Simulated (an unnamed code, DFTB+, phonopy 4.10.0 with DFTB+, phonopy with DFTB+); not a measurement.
# YTe (Fm-3m): a ladder of cost for phonons, part 2 of 3

Aim: how near do cheap force models come to DFT for the phonons of YTe (Fm-3m)?

unnamed code; DFT LDA, scalar-relativistic, plane waves, PAW (first level; the others are named where they enter).

So far. Step 4 (Tight relaxation): The pressure is down to 0.008 GPa, small enough for phonons. Step 5 (Reference phonons by linear response): The lowest mode on the 3×3×3 mesh, acoustic ones at Γ apart, lies at 34 cm⁻¹. Between the solved points the interpolation dips to 35i cm⁻¹, which a larger supercell would have to confirm.

The database entry behind the starting cell differs from later determinations by our own check (0.1 to 0.3 % short, probably kX units), so it need not match the best structure at ambient conditions.

### 6. Forces on displaced supercells, DFTB+ GFN1-xTB

Moving one atom of a 3×3×3 supercell by 0.03 Å and reading all forces gives a row of force constants; symmetry keeps the number of cells small. Extended tight binding keeps a minimal basis and fitted matrix elements, to save cost against DFT; its parameters were fitted to molecules.

This step: GFN1-xTB tight binding, periodic (DFTB+ 25.1).

File forces.py:

```python
import os
import numpy as np
from ase.io import read, write
from ase.units import Rydberg
from ase.calculators.dftb import Dftb
from glob import glob

def calculator(label):
    return Dftb(label=label, directory=label, kpts={'size': (4, 4, 4), 'gamma': True}, Hamiltonian_='xTB', Hamiltonian_Method='GFN1-xTB', Hamiltonian_SCCTolerance=1e-8, Hamiltonian_MaxSCCIterations=200, Hamiltonian_Filling='Fermi { Temperature [K] = 1160 }', Hamiltonian_Mixer='Broyden { MixingParameter = 0.1 }')

forces = []
for name in sorted(glob('POSCAR-*')):
    atoms = read(name, format='vasp')
    atoms.calc = calculator(name.replace('POSCAR', 'disp'))
    forces.append(atoms.get_forces())
    print(name, 'energy', round(atoms.get_potential_energy(), 6), 'eV  largest force', round(float(abs(forces[-1]).max()), 5), 'eV/A', flush=True)
np.save('forces.npy', np.array(forces))
```

File POSCAR:

```
Y  Te
 1.0000000000000000
    -3.0137225511999999    0.0000000000000000    3.0137225511999999
     0.0000000000000000    3.0137225511999999    3.0137225511999999
    -3.0137225511999999    3.0137225511999999    0.0000000000000000
 Y   Te 
   1   1
Direct
  0.4999999999999999  0.4999999999999999  0.4999999999999999
 -0.0000000000000000  0.0000000000000000 -0.0000000000000000
```

File displace.py:

```python
import phonopy
from phonopy.interface.calculator import read_crystal_structure, write_supercells_with_displacements
cell, info = read_crystal_structure('POSCAR', interface_mode='vasp')
ph = phonopy.Phonopy(cell, supercell_matrix=[3, 3, 3], primitive_matrix='P')
ph.generate_displacements(distance=0.03)
write_supercells_with_displacements('vasp', ph.supercell, ph.supercells_with_displacements)
ph.save('phonopy_disp.yaml')
print(len(ph.supercells_with_displacements), 'displaced supercells of', len(ph.supercell), 'atoms')
```

Command:

```bash
python displace.py
OMP_NUM_THREADS=2 python forces.py
```

What it wrote:

```text
POSCAR-001 energy -3653.152739 eV  largest force 0.13094 eV/A
POSCAR-002 energy -3653.152383 eV  largest force 0.14591 eV/A
```

Hardware: 2 threads of Intel Xeon Platinum 8488C (Sapphire Rapids), shared host.

The largest force components lie between 0.13 and 0.15 eV/Å.

### 7. Force constants by phonopy, DFTB+ GFN1-xTB

Forces over shifts give the constants, symmetry fills in the rest, and the drift of the forces is removed so that the acoustic modes vanish at Γ. Only wavevectors that fit the supercell are exact.

File phonons.py:

```python
import numpy as np
import phonopy

ph = phonopy.load('phonopy_disp.yaml', produce_fc=False, is_nac=False)
f = np.load('forces.npy')
ph.forces = f - f.mean(axis=1, keepdims=True)
ph.produce_force_constants()
ph.symmetrize_force_constants()
ph.run_mesh([3, 3, 3], is_gamma_center=True)
m = ph.get_mesh_dict()
for q, w, x in zip(m['qpoints'], m['weights'], m['frequencies']):
    print('q', np.round(q, 4), 'weight', w, 'THz', np.round(x, 3))
ph.run_mesh([15, 15, 15], is_gamma_center=True)
ph.run_thermal_properties(temperatures=[100, 300], cutoff_frequency=0.05)
for t, F, S, C in zip(*ph.thermal_properties.thermal_properties):
    print(f'T {t:.0f} K  F {F:.3f} kJ/mol  S {S:.3f} J/K/mol  Cv {C:.3f} J/K/mol')
```

Command:

```bash
python phonons.py
```

What it wrote:

```text
<dir> DeprecationWarning: get_mesh_dict() is deprecated. Use the mesh property to access the Mesh result object; its qpoints, weights, frequencies, eigenvectors, and group_velocities attributes replace the dict keys.
  m = ph.get_mesh_dict()
q [0. 0. 0.] weight 1 THz [-0.    -0.    -0.     5.399  5.399  5.399]
q [0.3333 0.     0.    ] weight 8 THz [2.705 2.705 2.875 4.635 4.635 4.932]
q [0.3333 0.3333 0.    ] weight 6 THz [-0.85  -0.85   2.578  5.033  5.496  5.496]
q [-0.3333  0.3333  0.    ] weight 12 THz [-0.922  2.408  2.75   4.806  4.888  5.574]
T 100 K  F 2.735 kJ/mol  S 31.370 J/K/mol  Cv 34.025 J/K/mol
T 300 K  F -8.593 kJ/mol  S 75.607 J/K/mol  Cv 43.809 J/K/mol
```

Numbers from this step:

```
share of modes beyond 3i cm⁻¹ on the dense interpolated mesh       : 0.0889
lowest frequency on the path                                       : -35.98 cm⁻¹
highest optical zone-centre mode (no LO-TO term)                   : 180.1 cm⁻¹
lowest optical zone-centre mode                                    : 180.1 cm⁻¹
lowest mode on the q mesh (acoustic ones at the zone centre apart) : -30.74 cm⁻¹
```

No LO-TO term; unit eigenvectors of the mass-weighted matrix. The modes at Γ (shares of kinetic energy by element, %):

```csv
mode,frequency (cm⁻¹),symmetry,Y %,Te %
1,0.0,T1u,41,59
2,0.0,T1u,41,59
3,0.0,T1u,41,59
4,180.1,T1u,59,41
5,180.1,T1u,59,41
6,180.1,T1u,59,41
```

Frequencies (cm⁻¹) at each irreducible wavevector; negative means imaginary. Frequencies by wavevector:

```csv
q (fractions),star,mode 1,mode 2,mode 3,mode 4,mode 5,mode 6
0 0 0,1,0,0,0,180.1,180.1,180.1
0.3333 0 0,8,90.24,90.24,95.91,154.6,154.6,164.5
0.3333 0.3333 0,6,-28.36,-28.36,85.99,167.9,183.3,183.3
-0.3333 0.3333 0,12,-30.74,80.33,91.73,160.3,163,185.9
```

Phonopy, no LO-TO term. Phonon branches along the path, in cm⁻¹:

```csv
point,branch 1,branch 2,branch 3,branch 4,branch 5,branch 6
Γ,0,0,0,180,180,180
X,-36,-36,-28,185,185,191
U,-30,57,67,171,172,188
jump to K,-30,57,67,171,172,188
Γ,0,0,0,180,180,180
L,119,119,124,133,133,148
W,-34,-34,123,136,186,186
X,-36,-36,-28,185,185,191
```

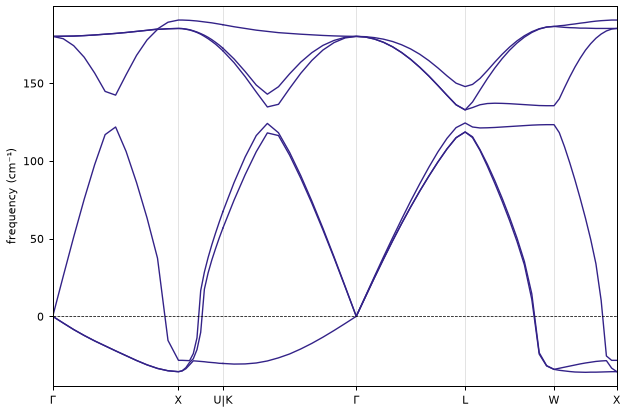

Phonon branches along the path.

The phonon density of states has structure finer than the step of the table below, so its rows give means over 20 cm⁻¹, whole bins alone (the curve runs from -45.7 to 206 cm⁻¹). Peaks (cm⁻¹: height): Te -28.3: 0.0190, 39.8: 0.0185, 58.8: 0.0208, 76.2: 0.0209, 92.1: 0.0207, 120.6: 0.0410, 182.4: 0.0512; Y -28.3: 0.0151, 39.8: 0.0143, 58.8: 0.0156, 76.2: 0.0148, 139.6: 0.0397, 180.8: 0.0674.

Phonopy on the run's constants, 17x17x17 mesh, Gaussian sigma 2.0 cm-1. The phonon density of states by wavenumber; means over each step; values in 1/cm⁻¹/cell:

```csv
wavenumber (cm⁻¹),Te,Y
-20,0.00997,0.00774
0,0.00312,0.00240
20,0.00687,0.00520
40,0.0103,0.00770
60,0.0111,0.00799
80,0.0127,0.00851
100,0.0172,0.00908
120,0.0200,0.00361
140,0.00575,0.0232
160,0.0162,0.0275
180,0.0327,0.0436
```

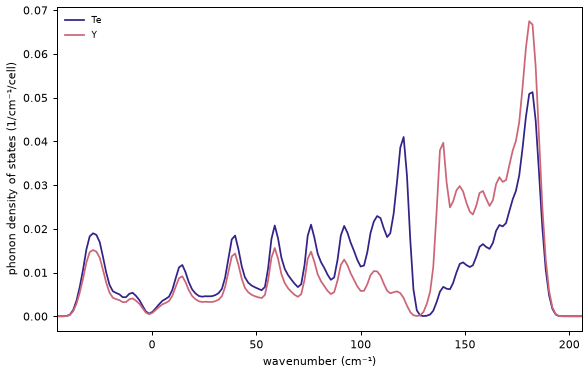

Phonon density of states, plotted against wavenumber.

The thermal lines of the log leave the imaginary modes out and are not taken as results.

The top of the spectrum, reached at another wavevector, goes from 185 cm⁻¹ in the first level to 191 cm⁻¹ in the same cell, which was relaxed with LDA and not with GFN1-xTB. An imaginary mode of 31i cm⁻¹ appears.

### 8. Side by side: unnamed-code LDA and DFTB+ GFN1-xTB

Modes are matched by rank at each shared wavevector, so modes of unlike symmetry can be paired where their order differs.

Numbers from this step:

```yaml
root_mean_square_difference: 25 cm⁻¹
largest_difference: 65.11 cm⁻¹
root_mean_square_difference_on_the_path: 21.1 cm⁻¹
largest_difference_on_the_path: 73.1 cm⁻¹
```

The 12 of 21 modes that differ most. Frequencies side by side:

```csv
q (reciprocal lattice),mode,unnamed-code LDA (cm⁻¹),DFTB+ GFN1-xTB (cm⁻¹)
0 0 0,4,183.4,180.1
0 0 0.3333,6,157.6,164.5
0 0.3333 0.3333,1,36.2,-28.36
0 0.3333 0.3333,2,36.2,-28.36
0 0.3333 0.3333,3,73.74,85.99
0 0.3333 0.3333,4,155.9,167.9
0 0.3333 -0.3333,1,34.37,-30.74
0 0.3333 -0.3333,2,76.21,80.33
0 0.3333 -0.3333,3,87,91.73
0 0.3333 -0.3333,4,154,160.3
0 0.3333 -0.3333,5,157.3,163
0 0.3333 -0.3333,6,179.1,185.9
```

Lines: unnamed-code LDA. Phonon branches along the path, in cm⁻¹:

```csv
point,branch 1,branch 2,branch 3,branch 4,branch 5,branch 6
Γ,0,0,0,183,183,183
X,-35,10,10,178,181,181
U,20,58,66,164,168,178
K,20,58,66,164,168,178
Γ,0,0,0,183,183,183
L,116,125,125,129,129,140
W,16,16,108,133,179,179
X,-35,10,10,178,181,181
```

The same for DFTB+ GFN1-xTB:

(Unchanged from step 7.)

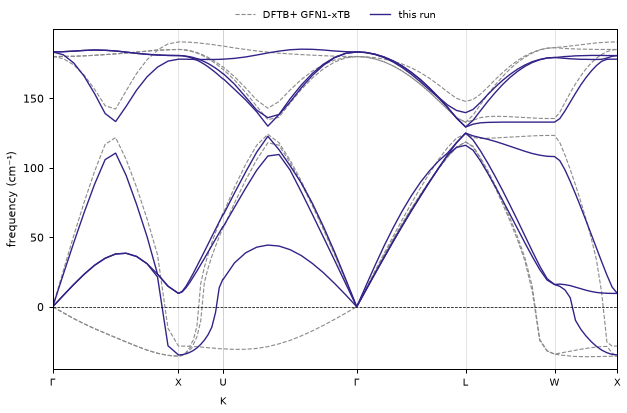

Phonon branches along the path; dashed: DFTB+ GFN1-xTB.

Differences on the mesh leave out the acoustic modes at Γ and count each listed wavevector once.

The largest difference on the solved modes is 65.1 cm⁻¹, 35 % of the first level's highest frequency, between 34 and 31i cm⁻¹ as paired by rank.

### 9. Relaxing the cell, DFTB+ GFN1-xTB

A level has its own equilibrium cell, which is sought here; levels that aren't relaxed below take the first one's cell. 

File relax.py:

```python
import os
import numpy as np
from ase.io import read, write
from ase.units import Rydberg
from ase.calculators.dftb import Dftb
from ase.constraints import FixSymmetry
from ase.optimize import BFGS
from ase.filters import FrechetCellFilter

def calculator(label):
    return Dftb(label=label, directory=label, kpts={'size': (12, 12, 12), 'gamma': True}, Hamiltonian_='xTB', Hamiltonian_Method='GFN1-xTB', Hamiltonian_SCCTolerance=1e-8, Hamiltonian_MaxSCCIterations=200, Hamiltonian_Filling='Fermi { Temperature [K] = 1160 }', Hamiltonian_Mixer='Broyden { MixingParameter = 0.1 }')

atoms = read('POSCAR')
atoms.set_constraint(FixSymmetry(atoms))
atoms.calc = calculator('relax')
opt = BFGS(FrechetCellFilter(atoms), trajectory='relax.traj')
if not opt.run(fmax=0.002, steps=60):
    raise RuntimeError('relaxation not converged')
print('cell', atoms.cell.cellpar().round(4), 'volume per atom', round(atoms.get_volume() / len(atoms), 4))
atoms.set_constraint()
if not os.environ.get('OMPI_COMM_WORLD_RANK', '0').strip('0'):
    write('POSCAR_relaxed', atoms, format='vasp', direct=True, parallel=False)
```

POSCAR is that of step 6.

Command:

```bash
OMP_NUM_THREADS=2 python relax.py
```

What it wrote:

```text
[clock times left out]
Step          Energy          fmax
BFGS:    0     -135.302055        0.739174
BFGS:    1     -135.321024        0.559900
BFGS:    2     -135.349124        0.057921
BFGS:    3     -135.348998        0.002233
BFGS:    4     -135.349016        0.000001
cell [ 4.3638  4.3638  4.3638 60.     60.     60.    ] volume per atom 29.3805
```

The steps of the relaxation:

```csv
step,energy less that of the first step (eV),volume (Å³)
1,0.0000,54.74
2,-0.0190,55.62
3,-0.0471,58.44
4,-0.0469,58.77
5,-0.0470,58.76
```

```csv
"conventional cell, symmetrised",before,after,change
a (Å),6.027,6.171,+2.4 %
b (Å),6.027,6.171,+2.4 %
c (Å),6.027,6.171,+2.4 %
volume (Å³/atom),27.37,29.38,+7.3 %
```

Final coordinates:

```xyz
2
Lattice="-3.0857 0.0000 3.0857 0.0000 3.0857 3.0857 -3.0857 3.0857 0.0000" Properties=species:S:1:pos:R:3 pbc="T T T"
Y    -3.0857    3.0857    3.0857
Te    0.0000    0.0000    0.0000
```

Worked out from the results:

```yaml
volume_per_atom: 29.38 Å³
```

Its volume is 7.3 % above that of the first level.

### 10. Displaced cells, DFTB+ GFN1-xTB (own cell)

forces.py is that of step 6.

File POSCAR:

```
Y  Te
 1.0000000000000000
    -3.0856967000000002    0.0000000000000000    3.0856967000000011
     0.0000000000000000    3.0856967000000002    3.0856967000000011
    -3.0856967000000002    3.0856967000000011    0.0000000000000000
 Y   Te 
   1   1
Direct
  0.5000000000000000  0.5000000000000000  0.4999999999999999
  0.0000000000000000  0.0000000000000000 -0.0000000000000000
```

displace.py is that of step 6.

Command:

```bash
python displace.py
OMP_NUM_THREADS=2 python forces.py
```

What it wrote:

```text
POSCAR-001 energy -3654.421409 eV  largest force 0.09727 eV/A
POSCAR-002 energy -3654.421174 eV  largest force 0.10746 eV/A
```

The largest force components lie between 0.097 and 0.11 eV/Å.

### 11. From forces to phonons, DFTB+ GFN1-xTB (own cell)

phonons.py is that of step 7.

Command:

```bash
python phonons.py
```

What it wrote:

```text
<dir> DeprecationWarning: get_mesh_dict() is deprecated. Use the mesh property to access the Mesh result object; its qpoints, weights, frequencies, eigenvectors, and group_velocities attributes replace the dict keys.
  m = ph.get_mesh_dict()
q [0. 0. 0.] weight 1 THz [0.    0.    0.    4.639 4.639 4.639]
q [0.3333 0.     0.    ] weight 8 THz [2.312 2.312 2.509 3.936 3.936 4.353]
q [0.3333 0.3333 0.    ] weight 6 THz [-0.782 -0.782  2.334  4.326  4.716  4.716]
q [-0.3333  0.3333  0.    ] weight 12 THz [-0.699  2.014  2.456  4.098  4.216  4.765]
T 100 K  F 1.900 kJ/mol  S 36.456 J/K/mol  Cv 36.473 J/K/mol
T 300 K  F -10.637 kJ/mol  S 82.024 J/K/mol  Cv 44.221 J/K/mol
```

Numbers from this step:

- share of modes beyond 3i cm⁻¹ on the dense interpolated mesh: 0.0877
- lowest frequency on the path: -31.54 cm⁻¹
- highest optical zone-centre mode (no LO-TO term): 154.7 cm⁻¹
- lowest optical zone-centre mode: 154.7 cm⁻¹
- lowest mode on the q mesh (acoustic ones at the zone centre apart): -26.1 cm⁻¹

No LO-TO term; unit eigenvectors of the mass-weighted matrix. The modes at Γ (shares of kinetic energy by element, %):

```csv
mode,frequency (cm⁻¹),symmetry,Y %,Te %
1,0.0,T1u,41,59
2,0.0,T1u,41,59
3,0.0,T1u,41,59
4,154.7,T1u,59,41
5,154.7,T1u,59,41
6,154.7,T1u,59,41
```

Frequencies (cm⁻¹) at each irreducible wavevector; negative means imaginary. Frequencies by wavevector:

```csv
q (fractions),star,mode 1,mode 2,mode 3,mode 4,mode 5,mode 6
0 0 0,1,0,0,0,154.7,154.7,154.7
0.3333 0 0,8,77.13,77.13,83.69,131.3,131.3,145.2
0.3333 0.3333 0,6,-26.1,-26.1,77.86,144.3,157.3,157.3
-0.3333 0.3333 0,12,-23.32,67.17,81.94,136.7,140.6,158.9
```

Phonopy, no LO-TO term. Phonon branches along the path, in cm⁻¹:

```csv
point,branch 1,branch 2,branch 3,branch 4,branch 5,branch 6
Γ,0,0,0,155,155,155
X,-32,-32,-3,159,159,163
U,-20,47,60,146,148,160
jump to K,-20,47,60,146,148,160
Γ,0,0,0,155,155,155
L,100,100,109,112,112,132
W,-26,-26,106,116,159,159
X,-32,-32,-3,159,159,163
```

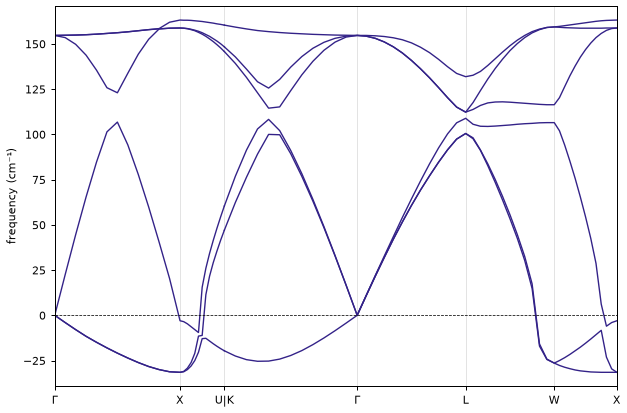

Phonon branches along the path.

The phonon density of states has structure finer than the step of the table below, so its rows give means over 10 cm⁻¹, whole bins alone (the curve runs from -41.3 to 178 cm⁻¹). Peaks (cm⁻¹: height): Te -23.4: 0.0182, 42.8: 0.0214, 60.7: 0.0239, 75.8: 0.0256, 91.0: 0.0291, 103.4: 0.0446, 155.8: 0.0618; Y -23.4: 0.0141, 42.8: 0.0159, 59.3: 0.0171, 75.8: 0.0165, 119.9: 0.0438, 155.8: 0.0830.

Phonopy on the run's constants, 15x15x15 mesh, Gaussian sigma 2.0 cm-1. Phonon density of states against wavenumber; means over each step; values in 1/cm⁻¹/cell:

```csv
wavenumber (cm⁻¹),Te,Y
-30,0.00740,0.00583
-20,0.0162,0.0124
-10,0.00561,0.00421
0,0.00174,0.00131
10,0.00456,0.00347
20,0.0124,0.00942
30,0.00875,0.00644
40,0.0141,0.0105
50,0.0103,0.00731
60,0.0177,0.0125
70,0.0122,0.00797
80,0.0181,0.0109
90,0.0219,0.0104
100,0.0301,0.00630
110,0.00934,0.00356
120,0.00717,0.0289
130,0.0136,0.0301
140,0.0200,0.0338
150,0.0386,0.0553
160,0.0298,0.0390
170,1.7e-4,2.1e-4
```

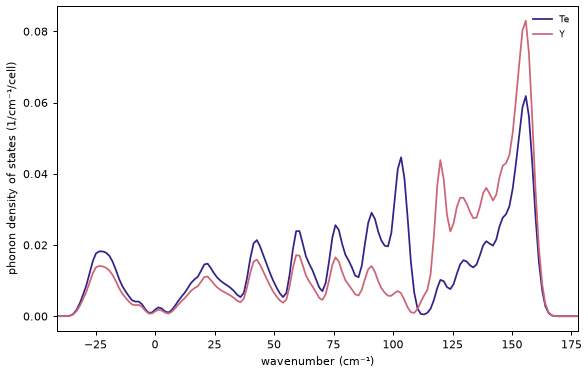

Phonon density of states, plotted against wavenumber.

The thermal lines of the log leave the imaginary modes out and are not taken as results.

The top of the spectrum, reached at another wavevector, goes from 185 cm⁻¹ in the first level to 163 cm⁻¹, in a cell 7.3 % larger, which alone would push it that way. An imaginary mode of 26i cm⁻¹ appears.

(Continued in part 3 of 3.)

[Host names and launcher messages were left out of these logs when they were recorded.]

[Logs are printed without paths, hosts, clocks, repeated set-up lines and the standing remarks that a program may print on its own settings, such as how far it seeks lower states.]

[Hosts, paths, dates, database ids (printed as entryN), source tags and the programs' standing remarks are cut or masked in the printed files.]
